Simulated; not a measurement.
# NaCrO₂: electron bands by spin

NaCrO₂ (space group R3̄m, No. 166); a = 2.963 Å and c = 15.517 Å. Calculated with the LDA+U functional (a plane-wave cutoff of 420 eV and 9 × 9 × 9 k-points). The cell of 4 atoms carries a moment of 3.00 μB. Zero is the Fermi level, the same for both spins.

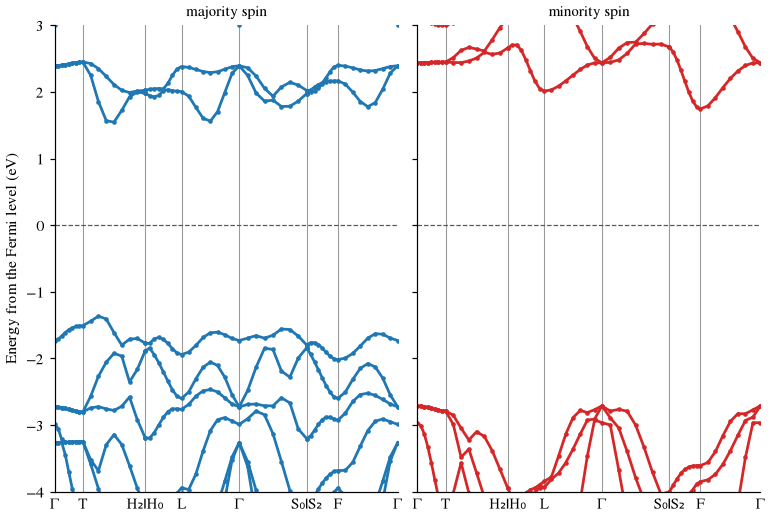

The majority spin has a gap of 2.91 eV at the Fermi level on these lines, from −1.36 to 1.54 eV. The minority spin has a gap of 4.45 eV at the Fermi level on these lines, from −2.71 to 1.74 eV. The bands are those of this one magnetic state; whether another order of the moments lies lower isn't tested here.

Measured cost of the runs behind these results (LDA+U, spin-polarised, NaCrO2, 4 atoms, k-mesh 9×9×9, cutoff 420 eV), all on 2 threads of AMD EPYC 9B45 (Zen 5), shared host:

| run | dense mesh | wall time |
| --- | --- | --- |
| cell relaxation | – | 12 s |
| SCF, dense-mesh levels and bands, from a saved state | 18×18×18 | 9.9 s |
